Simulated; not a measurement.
**The antisite S_Cd in CdS (P6_3mc) at charge +1**

Aim: the structure, spin and electronic states of S_Cd in CdS (P6_3mc) with charge +1. The model is a cell of 72 host atoms with 1 Cd taken out and 1 S put in.

Main program and level: unnamed code; plane-wave PAW DFT, r2SCAN; relaxation and single points of a defect supercell at fixed charge in a uniform background.

## Step 1: The structure

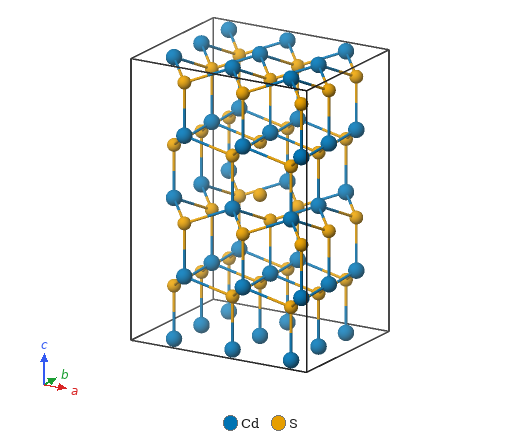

The cell as given, slightly off an axis (cadmium blue, sulfur orange). Some periodic images of atoms are drawn too.

The cell holds 72 atoms: 35 Cd and 37 S. Cell: a = 12.492 Å, b = 12.492 Å, c = 13.535 Å, α = 90.0°, β = 90.0°, γ = 120.0°. It derives from CdS (space group P6_3mc). Nearest the centre at fractional (0.444, 0.556, 0.500): S38 at 0.00 Å, S11 at 2.54 Å, S43 at 2.54 Å, S35 at 2.54 Å, S40 at 2.55 Å, Cd9 at 4.15 Å, Cd13 at 4.15 Å, Cd41 at 4.15 Å. The cell carries charge +1.

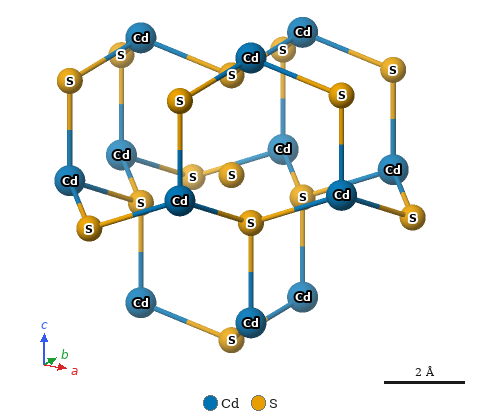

The atoms within 5 Å of the centre.

Coordinates:

```xyz
72
Lattice="12.4917 0.0000 0.0000 -6.2458 10.8181 0.0000 0.0000 0.0000 13.5350" Properties=species:S:1:pos:R:3 pbc="T T T"
Cd    2.0819    1.2020    3.3845
Cd    0.0000    2.4040    0.0007
S     2.0819    1.2020    5.9344
S     0.0000    2.4040    2.5506
Cd    2.0819    1.2020   10.1520
Cd    0.0000    2.4040    6.7682
S     2.0819    1.2020   12.7019
S     0.0000    2.4040    9.3181
Cd    0.0000    4.8080    3.3845
Cd   -2.0819    6.0101    0.0007
S     0.0000    4.8080    5.9344
S    -2.0819    6.0101    2.5506
Cd    0.0000    4.8080   10.1520
Cd   -2.0819    6.0101    6.7682
S     0.0000    4.8080   12.7019
S    -2.0819    6.0101    9.3181
Cd   -2.0819    8.4141    3.3845
Cd   -4.1639    9.6161    0.0007
S    -2.0819    8.4141    5.9344
S    -4.1639    9.6161    2.5506
Cd   -2.0819    8.4141   10.1520
Cd   -4.1639    9.6161    6.7682
S    -2.0819    8.4141   12.7019
S    -4.1639    9.6161    9.3181
Cd    6.2458    1.2020    3.3845
Cd    4.1639    2.4040    0.0007
S     6.2458    1.2020    5.9344
S     4.1639    2.4040    2.5506
Cd    6.2458    1.2020   10.1520
Cd    4.1639    2.4040    6.7682
S     6.2458    1.2020   12.7019
S     4.1639    2.4040    9.3181
Cd    4.1639    4.8080    3.3845
Cd    2.0819    6.0101    0.0007
S     4.1639    4.8080    5.9344
S     2.0819    6.0101    2.5506
Cd    4.1639    4.8080   10.1520
S     2.0819    6.0101    6.7682
S     4.1639    4.8080   12.7019
S     2.0819    6.0101    9.3181
Cd    2.0819    8.4141    3.3845
Cd    0.0000    9.6161    0.0007
S     2.0819    8.4141    5.9344
S     0.0000    9.6161    2.5506
Cd    2.0819    8.4141   10.1520
Cd    0.0000    9.6161    6.7682
S     2.0819    8.4141   12.7019
S     0.0000    9.6161    9.3181
Cd   10.4097    1.2020    3.3845
Cd    8.3278    2.4040    0.0007
S    10.4097    1.2020    5.9344
S     8.3278    2.4040    2.5506
Cd   10.4097    1.2020   10.1520
Cd    8.3278    2.4040    6.7682
S    10.4097    1.2020   12.7019
S     8.3278    2.4040    9.3181
Cd    8.3278    4.8080    3.3845
Cd    6.2458    6.0101    0.0007
S     8.3278    4.8080    5.9344
S     6.2458    6.0101    2.5506
Cd    8.3278    4.8080   10.1520
Cd    6.2458    6.0101    6.7682
S     8.3278    4.8080   12.7019
S     6.2458    6.0101    9.3181
Cd    6.2458    8.4141    3.3845
Cd    4.1639    9.6161    0.0007
S     6.2458    8.4141    5.9344
S     4.1639    9.6161    2.5506
Cd    6.2458    8.4141   10.1520
Cd    4.1639    9.6161    6.7682
S     6.2458    8.4141   12.7019
S     4.1639    9.6161    9.3181
```

Screening for the image-charge correction: ε∞ = (6.29, 6.29, 6.38), ε0 = (9.82, 9.82, 10.49), computed on the host (DFPT, PBEsol, on the r2SCAN cell), and a cell off the functional's own equilibrium shifts the ionic part.

The cell's shortest repeat is 12.5 Å.

Spin is on, and the cell's moment is fixed at 1 μB.

## Step 2: Relaxing the atoms, r2SCAN

Random displacements of about 0.05 Å break the site symmetry at the start, so that the relaxation can reach a distorted minimum if there is one. Forces are taken at one point at (¼, ¼, ¼). The cell holds 1 electron fewer than the neutral one, with a uniform background that keeps it neutral on the whole. The electron count is odd, so at least one spin is unpaired; this run locks the moment at 1 μB.

Input file qp1_M1.relax/input.yaml:

```yaml
crystal:
  lattice:
    - [4.16389211, -3.0e-08, 0.0]
    - [-2.08194603, 3.60603636, 0.0]
    - [0.0, 0.0, 6.76750658]
  atoms:
    - { symbol: Cd, position: [0.66666667, 0.33333333, 0.50010523] }
    - { symbol: Cd, position: [0.33333333, 0.66666667, 0.00010523] }
    - { symbol: S, position: [0.66666667, 0.33333333, 0.87689477] }
    - { symbol: S, position: [0.33333333, 0.66666667, 0.37689477] }
  supercell: [3, 3, 2]
  defects: [{ substitution: { at: 37, symbol: S } }]
total_charge: 1
basis:
  ecutwfc: 500
  xc_grid: 2
hamiltonian:
  xc: r2scan
  pseudopotentials: { kind: paw, paw: { folder: soft_1 } }
kpoints:
  mp_grid: { grid: [1, 1, 1], shift: [0.25, 0.25, 0.25] }
magnetization:
  spin_polarized: true
  initial_magnetization: 1
  spin_locking: { lock_magnetization: hard }
scf:
  occupations: { method: fixed }
  max_iter: 80
output:
  forces: true
  charged_corrections: { epsilon: [6.29, 6.29, 6.38], static_epsilon: [9.82, 9.82, 10.49] }
relax:
  f_tol: 0.02
  max_steps: 80
  random_displacement: { amplitude: 0.05, seed: 6066 }
checkpoint:
  write: "../qp1_M1.relax.run"
  compress: false
  write_wavefunctions: true
  write_every: 100000
```

Launch:

```console
$ dft run input.yaml --threads 6 --pin off --max-ram 37683MiB --backend cuda --events-out ev --progress --plain --runs-dir out
```

Numbers of over 12 decimals in the logs are rounded to 6 here.

Log:

```text
[... repeated set-up lines and file paths are left out, and long positions are rounded to six places ...]
Warning: This run holds its total moment fixed (magnetization.spin_locking.lock_magnetization: hard) and mixes its density by anderson or broyden (scf.mixing.algorithm, typed or taken by auto). [...]
Engine: dft, x86_64-unknown-linux-gnu
Pseudopotentials: kind: paw
Pseudopotential: Cd, paw, valence charge 20, recommended cutoff 500 eV (meta_gga), soft_1/Cd.paw
Pseudopotential: S, paw, valence charge 6, recommended cutoff 500 eV (meta_gga), soft_1/S.paw
Functional definition: r2SCAN
  parameter k0 = 0.174
  parameter k1 = 0.065
  parameter a1 = 4.9479
  exchange = r2scan_x(k0 = k0, k1 = k1, a1 = a1)
  correlation = r2scan_c
device memory: the entry about to start is reckoned to put 13.5 GiB on a device that reports 68.3 GiB free
GPU FFT provider: cuFFT
GPU libraries: cuBLAS 13.8.2, cuFFT 12.4.0, cuSOLVER 12.3.4
Crystal: 72 atoms, lattice volume = 1829.072 Å³
Basis set: ecut = 500 eV, 46549 PW (Γ), exchange–correlation on 192×192×200 points (8 copies of the dense FFT grid, shifted against one another)
Bands: 554, of which v1, the nominal top of the filled ones, is band 461 counted from 1 (460 counted from 0)
Symmetry: 1 space group operations
k-points: 1
Non-local potential: Cd, projectors of the file, l = 0: 3, l = 1: 2, l = 2: 2, l = 3: 1
Non-local potential: S, projectors of the file, l = 0: 2, l = 1: 2, l = 2: 1
PAW form: soft (Blöchl's): semilocal exchange-correlation on the pseudo side does not see the compensation charge
PAW frozen core: Cd, regenerated for the run's functional (the file was generated under x = pbe(κ = 0.804, μ = 0.219515), c = pbe(β = 0.066725))
PAW frozen core: S, regenerated for the run's functional (the file was generated under x = pbe(κ = 0.804, μ = 0.219515), c = pbe(β = 0.066725))
PAW one-centre angular grid: Cd, 590 points (default); XC on 160 Gauss nodes
PAW one-centre angular grid: S, 302 points (default); XC on 160 Gauss nodes
Initial density: superposition of atomic densities (chi_scale 0.1, normalization cell, long waves kept (reshape's long-wave potential 0.37 eV rms))
Starting moments: Σ|m| = 1 μB on 72 of 72 sites
Initial wavefunctions: pseudopotential atomic-orbital guess
GPU buffer pool allocated for 921600 grid points (all kernels)
GPU transforms: local potential and band sums: pruned to the plane-wave sphere, on 96×96×100
Functional: x = r2scan, c = r2scan; τ floored in thin density (d = 2e-4 eV/Å³)
SCF iter   1: F=—  HF=-322970.795450 eV  |F-HF|=—  |Δ(HF+E_count)|=         —  Δρ=1.96e-2 (↑1.89e-2 ↓1.96e-2)  dr2=5.68e1  dr2_τ=2.09e-1  dr2_m=5.75e-3  M=1.000 μB ∫|m|=1.001 μB  β_m=1.20  ethr=3.10e-3  ⟨swp⟩=5.0  Hψ=3182  notcnv=0  defer=180
preconditioner: auto → Resta (q_TF=auto, 2.433 Å⁻¹)  ε∞=4.2  [insulator: Δε(μ)=0.516 eV  Ē_g=12.280 eV  n_scr=442 (ndim 8)  ℏωp=22.0 eV  f_vac=0.077  ε∞_Penn≈4.2]
spin=Collinear: Resta preconditioning applied to the charge; magnetization (m = ρ↑ − ρ↓) channel mixes plain (no charge-response kernel on spin).
SCF iter   2: F=—  HF=-322964.177615 eV  |F-HF|=—  |Δ(HF+E_count)|=    6.62e0  Δρ=1.18e-2 (↑1.15e-2 ↓1.18e-2)  dr2=1.16e1  dr2_τ=1.59e-1  dr2_m=7.14e-2  M=1.000 μB ∫|m|=1.114 μB  β_m=1.20  ethr=3.10e-3  ⟨swp⟩=3.0  Hψ=1881  notcnv=0  defer=182  κ⁻¹=1.0e0(r=1)
SCF iter   3: F=—  HF=-322963.685753 eV  |F-HF|=—  |Δ(HF+E_count)|=   4.92e-1  Δρ=6.67e-3 (↑6.67e-3 ↓6.53e-3)  dr2=3.02e0  dr2_τ=3.22e-2  dr2_m=1.34e-2  M=1.000 μB ∫|m|=1.276 μB  β_m=1.20  ethr=1.26e-3  ⟨swp⟩=3.0  Hψ=1880  notcnv=0  defer=183  κ⁻¹=4.0e-2(r=2)
SCF iter   4: F=—  HF=-322963.868981 eV  |F-HF|=—  |Δ(HF+E_count)|=   1.83e-1  Δρ=3.24e-3 (↑3.10e-3 ↓3.24e-3)  dr2=6.55e-1  dr2_τ=4.45e-3  dr2_m=6.64e-3  M=1.000 μB ∫|m|=1.292 μB  β_m=1.20  ethr=3.28e-4  ⟨swp⟩=3.5  Hψ=1729  notcnv=0  defer=183  κ⁻¹=9.5e-3(r=3)
SCF iter   5: F=—  HF=-322963.944535 eV  |F-HF|=—  |Δ(HF+E_count)|=   7.56e-2  Δρ=1.28e-3 (↑1.25e-3 ↓1.28e-3)  dr2=1.30e-1  dr2_τ=8.57e-4  dr2_m=1.82e-3  M=1.000 μB ∫|m|=1.265 μB  β_m=1.20  ethr=7.11e-5  ⟨swp⟩=3.0  Hψ=1732  notcnv=0  defer=183  κ⁻¹=2.4e-3(r=4)
SCF iter   6: F=—  HF=-322963.968915 eV  |F-HF|=—  |Δ(HF+E_count)|=   2.44e-2  Δρ=6.51e-4 (↑6.38e-4 ↓6.51e-4)  dr2=3.04e-2  dr2_τ=2.68e-4  dr2_m=8.79e-4  M=1.000 μB ∫|m|=1.246 μB  β_m=1.20  ethr=1.42e-5  ⟨swp⟩=3.0  Hψ=1581  notcnv=0  defer=183  κ⁻¹=5.6e-4(r=5)
SCF iter   7: F=—  HF=-322963.985710 eV  |F-HF|=—  |Δ(HF+E_count)|=   1.68e-2  Δρ=4.72e-4 (↑4.72e-4 ↓3.58e-4)  dr2=1.02e-2  dr2_τ=9.74e-5  dr2_m=3.98e-4  M=1.000 μB ∫|m|=1.241 μB  β_m=1.20  ethr=3.30e-6  ⟨swp⟩=3.0  Hψ=1973  notcnv=0  defer=183  κ⁻¹=2.0e-4(r=6)
SCF iter   8: F=—  HF=-322963.977963 eV  |F-HF|=—  |Δ(HF+E_count)|=   7.75e-3  Δρ=4.28e-4 (↑4.28e-4 ↓2.67e-4)  dr2=7.55e-3  dr2_τ=4.88e-5  dr2_m=2.70e-4  M=1.000 μB ∫|m|=1.222 μB  β_m=1.20  ethr=1.10e-6  ⟨swp⟩=3.0  Hψ=2041  notcnv=0  defer=183  κ⁻¹=2.7e-5(r=7)
SCF iter   9: F=—  HF=-322963.990082 eV  |F-HF|=—  |Δ(HF+E_count)|=   1.21e-2  Δρ=3.71e-4 (↑3.71e-4 ↓2.40e-4)  dr2=6.17e-3  dr2_τ=2.69e-5  dr2_m=1.58e-4  M=1.000 μB ∫|m|=1.214 μB  β_m=1.20  ethr=8.20e-7  ⟨swp⟩=2.0  Hψ=1666  notcnv=0  defer=179  κ⁻¹=8.0e-6(r=8)
SCF iter  10: F=—  HF=-322963.989991 eV  |F-HF|=—  |Δ(HF+E_count)|=   9.16e-5  Δρ=2.04e-4 (↑2.04e-4 ↓1.78e-4)  dr2=2.34e-3  dr2_τ=8.28e-6  dr2_m=7.20e-5  M=1.000 μB ∫|m|=1.206 μB  β_m=1.20  ethr=6.70e-7  ⟨swp⟩=3.0  Hψ=2221  notcnv=0  defer=183  κ⁻¹=9.5e-6(r=8)
SCF iter  11: F=—  HF=-322963.990334 eV  |F-HF|=—  |Δ(HF+E_count)|=   3.44e-4  Δρ=1.44e-4 (↑1.44e-4 ↓1.10e-4)  dr2=1.07e-3  dr2_τ=6.42e-6  dr2_m=5.88e-5  M=1.000 μB ∫|m|=1.204 μB  β_m=1.20  ethr=2.54e-7  ⟨swp⟩=3.0  Hψ=2212  notcnv=0  defer=183  κ⁻¹=1.8e-5(r=8)
SCF iter  12: F=—  HF=-322963.990594 eV  |F-HF|=—  |Δ(HF+E_count)|=   2.59e-4  Δρ=9.99e-5 (↑9.99e-5 ↓7.74e-5)  dr2=4.84e-4  dr2_τ=3.65e-6  dr2_m=2.54e-5  M=1.000 μB ∫|m|=1.209 μB  β_m=1.20  ethr=1.16e-7  ⟨swp⟩=3.0  Hψ=2213  notcnv=0  defer=183  κ⁻¹=1.6e-4(r=8)
SCF iter  13: F=—  HF=-322963.990868 eV  |F-HF|=—  |Δ(HF+E_count)|=   2.75e-4  Δρ=6.85e-5 (↑6.85e-5 ↓3.28e-5)  dr2=1.54e-4  dr2_τ=1.33e-6  dr2_m=2.02e-5  M=1.000 μB ∫|m|=1.212 μB  β_m=1.20  ethr=5.26e-8  ⟨swp⟩=3.0  Hψ=2211  notcnv=0  defer=183  κ⁻¹=3.0e-4(r=8)
SCF iter  14: F=—  HF=-322963.990840 eV  |F-HF|=—  |Δ(HF+E_count)|=   2.81e-5  Δρ=6.09e-5 (↑6.09e-5 ↓2.48e-5)  dr2=1.18e-4  dr2_τ=1.03e-6  dr2_m=1.59e-5  M=1.000 μB ∫|m|=1.212 μB  β_m=1.20  ethr=1.67e-8  ⟨swp⟩=3.5  Hψ=2103  notcnv=0  defer=183  κ⁻¹=4.5e-4(r=8)
[...]
SCF iter   6: F=—  HF=-322965.594138 eV  |F-HF|=—  |Δ(HF+E_count)|=   6.92e-6  Δρ=1.29e-5 (↑8.21e-6 ↓1.29e-5)  dr2=1.51e-5  dr2_τ=7.55e-8  dr2_m=4.79e-7  M=1.000 μB ∫|m|=1.176 μB  β_m=1.20  ethr=2.00e-9  ⟨swp⟩=2.5  Hψ=1962  notcnv=0  defer=174  κ⁻¹=3.2e-5(r=5)
SCF iter   7: F=—  HF=-322965.594138 eV  |F-HF|=—  |Δ(HF+E_count)|=   8.34e-8  Δρ=6.13e-6 (↑5.96e-6 ↓6.13e-6)  dr2=4.13e-6  dr2_τ=2.47e-8  dr2_m=6.51e-8  M=1.000 μB ∫|m|=1.176 μB  β_m=1.20  ethr=1.64e-9  ⟨swp⟩=2.5  Hψ=1862  notcnv=0  defer=174  κ⁻¹=2.0e-5(r=6)
SCF iter   8: F=—  HF=-322965.594138 eV  |F-HF|=—  |Δ(HF+E_count)|=   6.24e-7  Δρ=4.56e-6 (↑3.73e-6 ↓4.56e-6)  dr2=9.46e-7  dr2_τ=1.29e-8  dr2_m=5.05e-8  M=1.000 μB ∫|m|=1.176 μB  β_m=1.20  ethr=4.48e-10  ⟨swp⟩=2.0  Hψ=1785  notcnv=0  defer=174  κ⁻¹=6.1e-6(r=7)
SCF iter   9: F=—  HF=-322965.594138 eV  |F-HF|=—  |Δ(HF+E_count)|=   2.24e-7  Δρ=2.81e-6 (↑2.57e-6 ↓2.81e-6)  dr2=2.98e-7  dr2_τ=4.67e-9  dr2_m=2.76e-9  M=1.000 μB ∫|m|=1.176 μB  β_m=1.20  ethr=1.03e-10  ⟨swp⟩=2.5  Hψ=1576  notcnv=0  defer=174  κ⁻¹=1.8e-6(r=8)
SCF iter  10: F=—  HF=-322965.594139 eV  |F-HF|=—  |Δ(HF+E_count)|=   1.80e-7  Δρ=7.66e-7 (↑7.66e-7 ↓7.61e-7)  dr2=4.42e-8  dr2_τ=3.18e-10  dr2_m=1.51e-9  M=1.000 μB ∫|m|=1.176 μB  β_m=1.20  ethr=1.09e-11  ⟨swp⟩=4.0  Hψ=3528  notcnv=0  κ⁻¹=2.3e-5(r=8)
SCF iter  11: F=-322965.594139 eV  HF=-322965.594139 eV  |F-HF|=3.03e-9  |Δ(HF+E_count)|=   2.32e-8  Δρ=3.69e-7 (↑3.56e-7 ↓3.69e-7)  dr2=1.01e-8  dr2_τ=8.56e-11  dr2_m=1.59e-10  M=1.000 μB ∫|m|=1.176 μB  ethr=4.80e-12  ⟨swp⟩=4.0  Hψ=2817  notcnv=0
SCF 11 converged in 11 iterations: F = -322965.594139 eV  dr2 = 1.01e-8
relax step  11: F+E_penalty+E_count = -322965.59413870 eV  Δ(F+E_penalty+E_count) = -5.235e-4 eV  max|allowed force component| = 1.750e-2 eV/Å  Δτ_max = 0.0202 Å  (11 SCF iters, accepted)
NSCF: frozen V_eff on 1 k-points
the band table was solved once a step of the walk had ended and its energy, with any forces and stress, was formed, with the checks that follow a solve (5484 applications of the Hamiltonian). They found nothing against the state; [...]
iter 1 solved again at ethr=1.11e-12 eV; its pass at ethr=3.10e-3 eV (dr2=1.02e-8 eV) is discarded
SCF iter   1: F=—  HF=-322965.594139 eV  |F-HF|=—  |Δ(HF+E_count)|=         —  Δρ=3.69e-7 (↑3.56e-7 ↓3.69e-7)  dr2=1.01e-8  dr2_τ=8.58e-11  dr2_m=1.60e-10  M=1.000 μB ∫|m|=1.176 μB  β_m=1.20  ethr=1.11e-12  ⟨swp⟩=2.0  Hψ=4001  notcnv=0
SCF iter   2: F=-322965.594139 eV  HF=-322965.594139 eV  |F-HF|=3.61e-9  |Δ(HF+E_count)|=   1.16e-9  Δρ=2.79e-7 (↑2.70e-7 ↓2.79e-7)  dr2=6.42e-9  dr2_τ=3.58e-11  dr2_m=2.12e-11  M=1.000 μB ∫|m|=1.176 μB  ethr=1.09e-12  ⟨swp⟩=3.0  Hψ=2678  notcnv=0
SCF 12 converged in 2 iterations: F = -322965.594139 eV  dr2 = 6.42e-9
NSCF: frozen V_eff on 1 k-points
the band table was solved once a step of the walk had ended and its energy, with any forces and stress, was formed, with the checks that follow a solve (3998 applications of the Hamiltonian). They found nothing against the state; [...]
SCF converged after 2 iterations
Stability not checked: this state was not tested for a lower state beside it, because the mixer in use, unlike msr1, does not test its closes by its own steps (another_mixer; see scf.mixing.algorithm and scf.lower_state_search)
Magnetization: 1.0000 μB (461.0000 up, 460.0000 down)
Absolute magnetization: 1.1771 μB (∫|ρ↑−ρ↓|, with the PAW one-centre terms)
Spin contamination: 0.0045 ħ² per cell (⟨S²⟩ above its minimum at these occupations)
Per-site moments (μB) at R_I (Å): [(4.7818364934110764e-5, 1.041201), (0.000341023, 1.045614), (0.000263987, 1.033158), [... 69 left out ...]
Free energy (F): -322965.594139 eV
Harris-Foulkes:  -322965.594139 eV  (|F-HF|=3.61e-9)
Internal energy: -322965.594139 eV  (E = F + TS)
E sigma→0 (E₀):  -322965.594139 eV
Fermi energy:    6.421532 (↑ 6.421532, ↓ 6.241641) eV
--- Per-component energies (eV) ---
  E_band       = -19023.388555
  E_kinetic    = 19292.476037
  E_local      = -145245.804346  (includes V_loc(G=0)·N_el)
  E_nonlocal   = 5522.537156
  E_hartree    = 66118.851229
  E_xc         = -8288.913791
  E_vxc        = -10851.715297  (∫ρ·V_xc dr)
  E_paw        = -167095.838314  (= ΣΔE_a)
  E_vpaw       = -20654.456200  (= ΣTr[D̂ρ^β])
  E_aug_tail   = 0.000374  (compensation charges beyond the density's cutoff)
  E_vtau       = 675.870849  (kinetic-family band-sum trace: ∫τ·v_τ [+ j·A + Jᵃ·Aᵃ] dr)
  E_ewald      = -93245.074348
  E_core_change = -23.828135  (= ΣΔE_core)
  E_smearing   = -0.000000  (= −TS)
  E_closure    = 0.000000  (closes the sum)
  E_deformation_potential = 12.385723  (in the stress; not in F)
  Σ components = -322965.594139   (vs F -322965.594139, Δ=0.00e0)
--- Forces (eV/Å), atoms counted from 1 ---
  atom   1  Cd     0.00084738    -0.00218589     0.01078186
  atom   2  Cd     0.00015861     0.00282065    -0.00262250
  [... 6 atoms left out ...]
  atom   9  Cd     0.00123487    -0.00057377     0.00902190
  [... 1 atom left out ...]
  atom  11  S      0.00883608     0.00528763    -0.00170517
  [... 1 atom left out ...]
  atom  13  Cd    -0.00155865     0.00060402    -0.00868834
  [... 21 atoms left out ...]
  atom  35  S     -0.00211620     0.00030110    -0.00510825
  [... 1 atom left out ...]
  atom  37  Cd     0.00155702    -0.00368956    -0.00676111
  atom  38  S     -0.00279227    -0.00142985     0.00146632
  [... 1 atom left out ...]
  atom  40  S     -0.00332976     0.00388314     0.00073057
  atom  41  Cd    -0.00091831    -0.00029798     0.00640620
  [... 1 atom left out ...]
  atom  43  S      0.00264061    -0.00381797    -0.00245692
  [... 1 atom left out ...]
  atom  45  Cd     0.00070455    -0.00588745    -0.00854248
  [... 27 atoms left out ...]
  max |Σ_I F_I| component: 1.32e-2 eV/Å
--- Charged-cell corrections in eV (Makov–Payne, q = +1.000 e, ε = [9.820, 9.820, 10.490]) ---
  F (periodic)     = -322965.594139  (uncorrected; the corrections below are reported, never added to it)
  E_corr1          = +0.166944  (monopole, q²α_M/2ε̄L, of the cell on which ε is isotropic)
  F Makov-Payne    = -322965.427194  (F + E_corr1; no measured alignment; for a localised charge, not one spread in a band: unchecked)
  no potential alignment in this run, which stands beside a crystal: run the host's input off dft write-host-input, and read the two finished runs by dft place-levels (neither reads a slab, a wire or a sheet, whose cell leaves a vacuum)
--- Band table (eV) ---
  k-point 0 ↑: bands = ["-98.2213", "-98.2154", "-98.0257", "-98.0246", [... 546 left out ...] "13.6690", "13.6939", "13.7320", "13.7452"]
  k-point 0 ↓: bands = ["-98.2210", "-98.2152", "-98.0223", "-98.0213", [... 546 left out ...] "13.6742", "13.7036", "13.7383", "13.7552"]
--- Relaxed structure (11 steps of the walk, 10 accepted, 0 SCFs on fresh bases) ---
  F+E_penalty+E_count = -322965.59413870 eV   max|allowed force component| = 1.750e-2 eV/Å
  atoms:
    - { symbol: Cd, position: [0.224559, 0.111349, 0.249200] }
    - { symbol: Cd, position: [0.110198, 0.221498, 0.001997] }
    [... 6 atoms left out ...]
    - { symbol: Cd, position: [0.229261, 0.448478, 0.233978] }
    [... 1 atom left out ...]
    - { symbol: S, position: [0.242469, 0.475578, 0.433404] }
    [... 1 atom left out ...]
    - { symbol: Cd, position: [0.226500, 0.446755, 0.755057] }
    [... 21 atoms left out ...]
    - { symbol: S, position: [0.562461, 0.436614, 0.437151] }
    [... 1 atom left out ...]
    - { symbol: Cd, position: [0.558181, 0.441388, 0.747410] }
    - { symbol: S, position: [0.426152, 0.572357, 0.481528] }
    [... 1 atom left out ...]
    - { symbol: S, position: [0.445926, 0.553518, 0.697814] }
    - { symbol: Cd, position: [0.550626, 0.769739, 0.234247] }
    [... 1 atom left out ...]
    - { symbol: S, position: [0.523067, 0.755790, 0.433557] }
    [... 1 atom left out ...]
    - { symbol: Cd, position: [0.552506, 0.773058, 0.755017] }
    [... 27 atoms left out ...]
```

Run time: 44 s. Hardware: 1 × NVIDIA H100 80GB HBM3 with 6 threads of AMD EPYC 7R13 (Zen 3), shared host; peak memory 4.7 GiB.

[end of part 1 of 2]

[Logs are printed without paths, hosts, clocks, repeated set-up lines and the standing remarks that a program may print on its own settings, such as how far it seeks lower states.]

[Hosts, paths, dates, database ids (printed as entryN), source tags and the programs' standing remarks are cut or masked in the printed files.]

[A defect's name tells the site on which it was built; relaxed atoms can leave that site.]

[For some hosts the program warned that the k-mesh of the response run may be too coarse for force constants and the static dielectric constant; such warnings are not shown here.]
